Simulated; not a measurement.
# MnO (Manganosite): which magnetic order is lowest

A self-consistent run ends on one state, which hangs on the start. Several orders of MnO (Manganosite) are therefore started and their energies compared.

Program: an electronic-structure code. Level of theory: PBEsol with U = 4 eV on Mn d; plane-wave spin-polarised DFT, collinear, default PAW files, self-consistent single point. Results are calculated unless marked as measured.

### 1. The starting structure

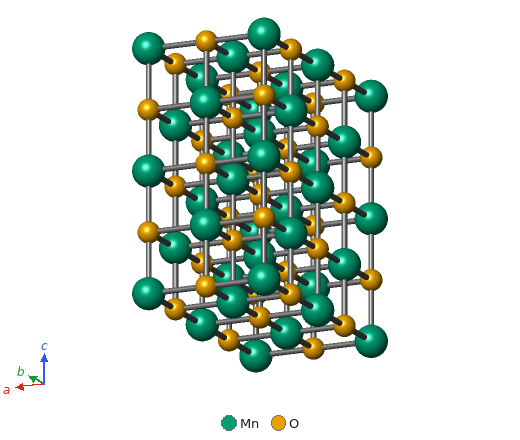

The starting structure, seen from a free direction (manganese teal, oxygen orange). 1×2×2 cells are drawn. This picture shows the conventional cell, with its axes. Some periodic images of atoms are drawn too.

As a file:

```cif
data_structure
_symmetry_space_group_name_H-M 'P 1'
_symmetry_Int_Tables_number 1
_cell_length_a 3.1438
_cell_length_b 3.1438
_cell_length_c 3.1438
_cell_angle_alpha 60.000
_cell_angle_beta 60.000
_cell_angle_gamma 60.000
_cell_volume 21.97
loop_
_atom_site_label
_atom_site_type_symbol
_atom_site_fract_x
_atom_site_fract_y
_atom_site_fract_z
_atom_site_occupancy
Mn1 Mn 0.00000 0.00000 0.00000 1
O2 O 0.50000 0.50000 0.50000 1
```

### 2. Start 1: ferro +

The density is converged from the given moments; the state reached depends on that start.

All moments start parallel, the simplest order.

The input, input.yaml:

```yaml
crystal:
  lattice:
    - [0.0, 2.223, 2.223]
    - [2.223, 0.0, 2.223]
    - [2.223, 2.223, 0.0]
  atoms:
    - { symbol: Mn, position: [0.0, 0.0, 0.0], spin: 4.5 }
    - { symbol: O, position: [0.5, 0.5, 0.5] }
magnetization:
  spin_polarized: true
kpoints:
  mp_grid: { grid: [10, 10, 10] }
hamiltonian:
  xc: pbesol
  hubbard: { sites: [{ species: Mn, l: d, u_eff: 4.0 }] }
scf:
  occupations: { method: fermi_dirac, width: 0.05 }
checkpoint:
  write: ground.run
  compress: false
  write_wavefunctions: false
  write_every: 100000
```

Run with:

```
> dft run input.yaml --threads 4 --pin off --max-ram 8192MiB --backend cpu --events-out ev --progress --plain --runs-dir out
```

Numbers of over 12 decimals in the logs are rounded to 6 here.

The log of the run:

```text
Mn: projections on atomic orbitals take those of the free atom [Ne] 3s2 3p6 3d5 4s2, of charge +0.00 (hamiltonian.pseudopotentials.projection_atoms); the dataset's partial waves leave at most 9.0e-7 of an orbital's norm unspanned inside its sphere
O: projections on atomic orbitals take those of the free atom [He] 2s2 2p4, of charge +0.00 (hamiltonian.pseudopotentials.projection_atoms); the dataset's partial waves leave at most 1.9e-8 of an orbital's norm unspanned inside its sphere
Engine: dft, aarch64-unknown-linux-gnu
Pseudopotentials: kind: paw
Pseudopotential: Mn, paw, valence charge 15, recommended cutoff 420 eV (normal), Mn.paw
Pseudopotential: O, paw, valence charge 6, recommended cutoff 420 eV (normal), O.paw
Functional definition: PBEsol
  exchange = pbesol_x
  correlation = pbesol_c
Crystal: 2 atoms, lattice volume = 21.971 Å³
Basis set: ecut = 420 eV, 411 PW (Γ)
Bands: 17, of which v1, the nominal top of the filled ones, is band 11 counted from 1 (10 counted from 0)
Symmetry: 48 space group operations
Space group: Fm-3m (ITA 225), of the structure as read, at distance tolerance 2.8e-5 Å
Magnetic group: BNS 225.116 (UNI 1618), of the structure as read, at distance tolerance 2.8e-5 Å
k-points: 47 of 1000
Non-local potential: Mn, projectors of the file, l = 0: 3, l = 1: 2, l = 2: 3, l = 3: 1
Non-local potential: O, projectors of the file, l = 0: 2, l = 1: 2, l = 2: 1
PAW form: soft (Blöchl's): semilocal exchange-correlation on the pseudo side does not see the compensation charge
PAW frozen core: Mn, regenerated for the run's functional, and the local potential with it (the file was generated under x = pbe(κ = 0.804, μ = 0.219515), c = pbe(β = 0.066725))
PAW frozen core: O, regenerated for the run's functional, and the local potential with it (the file was generated under x = pbe(κ = 0.804, μ = 0.219515), c = pbe(β = 0.066725))
PAW one-centre angular grid: Mn, 590 points (default); XC on 64 Gauss nodes
PAW one-centre angular grid: O, 110 points (default); XC on 64 Gauss nodes
Initial density: superposition of atomic densities (chi_scale 0.1, normalization cell, long waves kept (reshape's long-wave potential 0.00 eV rms))
Starting moments: Σ|m| = 4.5 μB on 1 of 2 sites
Initial wavefunctions: pseudopotential atomic-orbital guess
Functional: x = pbesol(κ = 0.804, μ = 0.123457), c = pbesol(β = 0.046)
SCF iter   1: F=—  HF=-4429.517478 eV  |F-HF|=—  |Δ(HF+E_count)|=         —  Δρ=1.09e-1 (↑1.09e-1 ↓8.77e-2)  dr2=6.18e0  dr2_m=2.65e-1  M=4.910 μB ∫|m|=4.910 μB  β_m=1.00  ethr=3.10e-3  ⟨swp⟩=3.6  Hψ=6504  notcnv=0
preconditioner: auto → none  [metal: Δε(μ)=0.078 eV  Ē_g=13.738 eV  σ=0.050 eV  W_gap=0.37  n_scr=8 (ndim 8)  ℏωp=28.6 eV  f_vac=0.000  D(μ)=0.65/eV (n_scr^D=0)  sad-step TF]
SCF iter   2: F=—  HF=-4428.655725 eV  |F-HF|=—  |Δ(HF+E_count)|=   8.62e-1  Δρ=5.45e-2 (↑5.45e-2 ↓1.97e-2)  dr2=9.60e-1  dr2_m=9.54e-2  M=5.000 μB ∫|m|=5.000 μB  β_m=1.00  ethr=3.10e-3  ⟨swp⟩=2.8  Hψ=3760  notcnv=0  defer=138
SCF iter   3: F=—  HF=-4428.494305 eV  |F-HF|=—  |Δ(HF+E_count)|=   1.61e-1  Δρ=1.59e-2 (↑1.59e-2 ↓1.01e-2)  dr2=1.17e-1  dr2_m=5.80e-3  M=5.000 μB ∫|m|=5.000 μB  β_m=1.00  ethr=3.10e-3  ⟨swp⟩=2.9  Hψ=3039  notcnv=0  defer=136
SCF iter   4: F=—  HF=-4428.556404 eV  |F-HF|=—  |Δ(HF+E_count)|=   6.21e-2  Δρ=8.62e-3 (↑8.62e-3 ↓4.64e-3)  dr2=1.07e-2  dr2_m=2.20e-3  M=5.000 μB ∫|m|=5.000 μB  β_m=1.00  ethr=5.59e-4  ⟨swp⟩=2.5  Hψ=2494  notcnv=0  defer=136
SCF iter   5: F=—  HF=-4428.603668 eV  |F-HF|=—  |Δ(HF+E_count)|=   4.73e-2  Δρ=1.73e-3 (↑8.46e-4 ↓1.73e-3)  dr2=4.09e-4  dr2_m=2.65e-4  M=5.000 μB ∫|m|=5.000 μB  β_m=0.30  ethr=5.10e-5  ⟨swp⟩=2.3  Hψ=3279  notcnv=0  defer=136
Mixer restart at iter 5: flushing history
spin-set hold released at iteration 5 (site moments contracting): the magnetisation degrees of freedom join the quasi-Newton model from the next iteration; the mixer history was flushed
SCF iter   6: F=—  HF=-4428.619200 eV  |F-HF|=—  |Δ(HF+E_count)|=   1.55e-2  Δρ=1.10e-3 (↑9.10e-4 ↓1.10e-3)  dr2=1.51e-4  dr2_m=1.48e-4  M=5.000 μB ∫|m|=5.000 μB  β_m=0.65  ethr=1.95e-6  ⟨swp⟩=2.1  Hψ=2156  notcnv=0  defer=136
SCF iter   7: F=—  HF=-4428.634567 eV  |F-HF|=—  |Δ(HF+E_count)|=   1.54e-2  Δρ=1.24e-3 (↑8.51e-4 ↓1.24e-3)  dr2=8.05e-4  dr2_m=9.60e-6  M=5.000 μB ∫|m|=5.000 μB  β_m=0.48  ethr=7.20e-7  ⟨swp⟩=2.0  Hψ=2701  notcnv=0  defer=136
SCF iter   8: F=—  HF=-4428.634367 eV  |F-HF|=—  |Δ(HF+E_count)|=   1.99e-4  Δρ=1.97e-4 (↑1.97e-4 ↓1.12e-4)  dr2=1.41e-6  dr2_m=4.74e-6  M=5.000 μB ∫|m|=5.000 μB  β_m=0.53  ethr=7.20e-7  ⟨swp⟩=2.0  Hψ=2074  notcnv=0  defer=136
SCF iter   9: F=—  HF=-4428.634368 eV  |F-HF|=—  |Δ(HF+E_count)|=   1.41e-6  Δρ=1.02e-4 (↑8.52e-5 ↓1.02e-4)  dr2=3.25e-7  dr2_m=1.65e-6  M=5.000 μB ∫|m|=5.000 μB  β_m=0.77  ethr=6.72e-9  ⟨swp⟩=2.4  Hψ=2295  notcnv=0  defer=136
SCF iter  10: F=—  HF=-4428.634370 eV  |F-HF|=—  |Δ(HF+E_count)|=   1.16e-6  Δρ=5.52e-5 (↑5.52e-5 ↓3.48e-5)  dr2=4.93e-7  dr2_m=2.36e-7  M=5.000 μB ∫|m|=5.000 μB  β_m=0.63  ethr=4.76e-10  ⟨swp⟩=3.0  Hψ=3864  notcnv=0
SCF iter  11: F=-4428.634369 eV  HF=-4428.634369 eV  |F-HF|=3.07e-9  |Δ(HF+E_count)|=   1.73e-7  Δρ=8.87e-6 (↑8.87e-6 ↓8.33e-6)  dr2=3.97e-9  dr2_m=1.29e-8  M=5.000 μB ∫|m|=5.000 μB  ethr=4.76e-10  ⟨swp⟩=1.2  Hψ=4283  notcnv=0
SCF 1 converged in 11 iterations: F = -4428.634369 eV  dr2 = 3.97e-9
  greatest PAW one-centre occupation: 1.004 electrons in one spin orbital (limit 2), on the Mn atom at site 0 (counted from 0), in its partial waves of l = 1
SCF converged after 11 iterations
Magnetization: 5.0000 μB (13.0000 up, 8.0000 down)
Absolute magnetization: 5.0000 μB (∫|ρ↑−ρ↓|, with the PAW one-centre terms)
Spin contamination: 0.0051 ħ² per cell (⟨S²⟩ above its minimum at these occupations)
Per-site moments (μB) at R_I (Å): [(4.267728, 0.9169875), (0.177557, 0.9169875)]
Free energy (F): -4428.634369 eV
Harris-Foulkes:  -4428.634369 eV  (|F-HF|=3.07e-9)
Internal energy: -4428.634121 eV  (E = F + TS)
E sigma→0 (E₀):  -4428.634245 eV
Entropy (-TS):   -0.000249 eV (-0.124 meV/atom)
Fermi energy:    12.818882 eV
--- Per-component energies (eV) ---
  E_band       = -258.033700
  E_kinetic    = 472.908375
  E_local      = -2230.079277  (includes V_loc(G=0)·N_el)
  E_nonlocal   = 305.058041
  E_hartree    = 891.359626
  E_xc         = -182.598830
  E_vxc        = -234.454250  (∫ρ·V_xc dr)
  E_hubbard    = 0.533358  (on-site DFT+U / exact-exchange correction)
  E_vhub       = -9.440481  (the Hubbard potential's part of the band-sum identity)
  E_paw        = -1430.530234  (= ΣΔE_a)
  E_vpaw       = -344.744249  (= ΣTr[D̂ρ^β])
  E_aug_tail   = 0.002402  (compensation charges beyond the density's cutoff)
  E_ewald      = -2255.492519
  E_core_change = 0.204938  (= ΣΔE_core)
  E_smearing   = -0.000249  (= −TS)
  E_closure    = 0.000000  (closes the sum)
  Σ components = -4428.634369   (vs F -4428.634369, Δ=0.00e0)
Occupation matrices written to <dir>
```

Run time: 0.97 s. Hardware: 4 threads of Arm Neoverse V2, shared host; peak memory 0.3 GiB.

Site moment by atom:

```tsv
atom	site moment (μB)
Mn1	4.27
O2	0.18
```

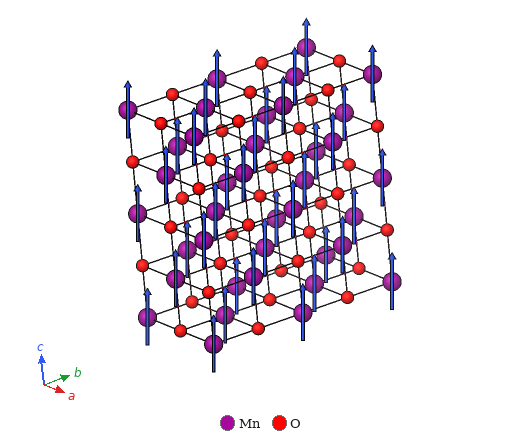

Site moment as arrows, the longest 4.27 μB. Up and down stand for the sign. Arrows give size and sign along the axis of quantisation, drawn up and down the page. 1×2×2 conventional cells are drawn. Some periodic images of atoms are drawn too.

The run ends ferromagnetic, with moments up to 4.27 μB.

### 3. Start 2: antiferro q=(0,0,1/2) +−

Wavevectors q are in fractions of the reciprocal vectors of the first cell as typed.

Opposed moments come next; the k mesh has the same density, so that energies compare.

The shells start from the occupation matrices of the lowest run so far, in the hope that the orders share one orbital state.

The cell is doubled to 4 atoms to hold this order.

The input, input.yaml:

```yaml
crystal:
  lattice:
    - [0.0, 2.223, 2.223]
    - [2.223, 0.0, 2.223]
    - [4.446, 4.446, 0.0]
  atoms:
    - { symbol: Mn, position: [0.0, 0.0, 0.0], spin: 4.5 }
    - { symbol: Mn, position: [0.0, 0.0, 0.5], spin: -4.5 }
    - { symbol: O, position: [0.5, 0.5, 0.25] }
    - { symbol: O, position: [0.5, 0.5, 0.75] }
magnetization:
  spin_polarized: true
kpoints:
  mp_grid: { grid: [10, 10, 5] }
hamiltonian:
  xc: pbesol
  hubbard:
    occupation_matrices:
      a0_more:
        matrix:
          - [0.9941, 0.0, 0.0, 0.0, 0.0]
          - [0.0, 0.998, 0.0, 0.0, 0.0]
          - [0.0, 0.0, 0.998, 0.0, 0.0]
          - [0.0, 0.0, 0.0, 0.9941, 0.0]
          - [0.0, 0.0, 0.0, 0.0, 0.998]
      a0_less:
        matrix:
          - [0.0892, 0.0, 0.0, 0.0, 0.0]
          - [0.0, 0.0304, 0.0, 0.0, 0.0]
          - [0.0, 0.0, 0.0304, 0.0, 0.0]
          - [0.0, 0.0, 0.0, 0.0892, 0.0]
          - [0.0, 0.0, 0.0, 0.0, 0.0304]
    sites:
      - { site: 0, l: d, u_eff: 4.0, starting_ns: [{ spin: up, occupation_matrix: a0_more }, { spin: down, occupation_matrix: a0_less }] }
      - { site: 1, l: d, u_eff: 4.0, starting_ns: [{ spin: up, occupation_matrix: a0_less }, { spin: down, occupation_matrix: a0_more }] }
scf:
  occupations: { method: fermi_dirac, width: 0.05 }
  lower_state_search: "off"
checkpoint:
  write: ground.run
  compress: false
  write_wavefunctions: false
  write_every: 100000
output:
  write_density: true
  write_potential: true
  elf: true
  volumetric_format: npy
```

The log of the run:

```text
[...]
Crystal: 4 atoms, lattice volume = 43.942 Å³
Basis set: ecut = 420 eV, 845 PW (Γ)
Bands: 31, of which v1, the nominal top of the filled ones, is band 21 counted from 1 (20 counted from 0)
Symmetry: 12 space group operations
[...]
k-points: 58 of 500
[...]
Starting moments: Σ|m| = 9 μB on 2 of 4 sites
Starting magnetic order: antiferromagnet; a translation exchanges its spin sublattices: spin-degenerate at every k-point
[...]
the translation (0, 0, 0.5) carries every atom to within crystal.symmetry.tolerance of an atom of its element with the starting moment reversed, but both spin channels are solved: the dense FFT box has an odd point count along it
SCF iter   1: F=—  HF=-8859.508187 eV  |F-HF|=—  |Δ(HF+E_count)|=         —  Δρ=1.01e-1 (↑1.01e-1 ↓1.01e-1)  dr2=1.40e1  dr2_m=2.82e-1  M=-0.000 μB ∫|m|=8.868 μB  β_m=1.00  ethr=3.10e-3  ⟨swp⟩=4.6  Hψ=12434  notcnv=0  defer=1
[...]
SCF iter  10: F=-8857.408914 eV  HF=-8857.408914 eV  |F-HF|=1.44e-8  |Δ(HF+E_count)|=   2.25e-7  Δρ=8.94e-6 (↑7.48e-6 ↓8.94e-6)  dr2=2.29e-8  dr2_m=2.12e-8  M=-0.000 μB ∫|m|=9.447 μB  ethr=2.38e-10  ⟨swp⟩=6.3  Hψ=15033  notcnv=0
SCF 1 converged in 10 iterations: F = -8857.408914 eV  dr2 = 2.29e-8
[...]
SCF converged after 10 iterations
Magnetization: -0.0000 μB (21.0000 up, 21.0000 down)
Absolute magnetization: 9.4476 μB (∫|ρ↑−ρ↓|, with the PAW one-centre terms)
[...]
Per-site moments (μB) at R_I (Å): [(4.225711, 0.9169875), (-4.225716, 0.9169875), (-3.0246626332153953e-6, 0.9169875), (-3.0246626330769257e-6, 0.9169875)]
Free energy (F): -8857.408914 eV
[...]
Internal energy: -8857.408914 eV  (E = F + TS)
E sigma→0 (E₀):  -8857.408914 eV
Fermi energy:    12.550728 eV
[...]
--- Specified on-site occupations, and those of the state reported ---
  electrons in the specified blocks: 10.5036 specified, 10.5406 found
  site 1 (l=d) ↑: largest change of an orbital's occupation 0.0098; electrons 0.2696 specified, 0.2954 found; spectral distance 0.0137
  site 0 (l=d) ↓: largest change of an orbital's occupation 0.0098; electrons 0.2696 specified, 0.2954 found; spectral distance 0.0137
[...]
--- Band table (eV; the first three rows and the last of 116) ---
  k-point 0 ↑: bands = [... 17 lower, 10.0010, 10.0027, 11.0571, 11.0571, 13.3431, 16.3686, 16.4572, 16.4572, ... 6 higher]
  k-point 1 ↑: bands = [... 17 lower, 9.7218, 9.7218, 11.3279, 11.3279, 14.0258, 16.1585, 16.4375, 16.4375, ... 6 higher]
  k-point 2 ↑: bands = [... 17 lower, 9.3874, 9.3874, 11.6423, 11.6423, 15.2290, 15.8808, 16.4044, 16.4044, ... 6 higher]
  k-point 57 ↓: bands = [... 17 lower, 9.4219, 9.7800, 10.8353, 11.2809, 16.4873, 16.6220, 16.8817, 17.2370, ... 6 higher]
Occupation matrices written to <dir>
```

It took 2.7 s on 4 threads; peak memory 0.45 GiB.

Site moment by atom:

```tsv
atom	site moment (μB)
Mn1	4.23
Mn2	-4.23
O3	0.00
O4	0.00
```

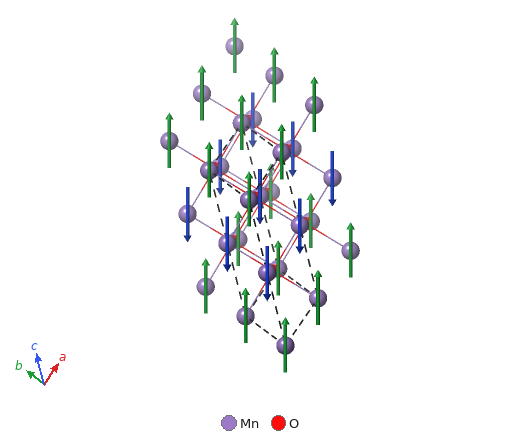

Site moment as arrows, the longest 4.23 μB. Up and down stand for the sign. Arrows give size and sign along the axis of quantisation, drawn up and down the page. The two directions have two colours. Bonds to atoms that aren't drawn are left out. 2×2×1 cells are drawn. Some periodic images of atoms are drawn too.

The run ends antiferromagnetic, with moments up to 4.23 μB, 35.0 meV an atom below the first run in free energy.

(Part 1 of 2 ends here.)

[Logs and program files are shortened in this print: banners, set-up blocks, solver, clock and traceback lines can be left out without a mark of their own.]

[Logs are printed without paths, hosts, clocks, repeated set-up lines and the standing remarks that a program may print on its own settings, such as how far it seeks lower states.]

[Hosts, paths, dates, database ids (printed as entryN), source tags and the programs' standing remarks are cut or masked in the printed files.]

[Where a cell is said to come from a database of computed structures, the database is the Materials Project.]
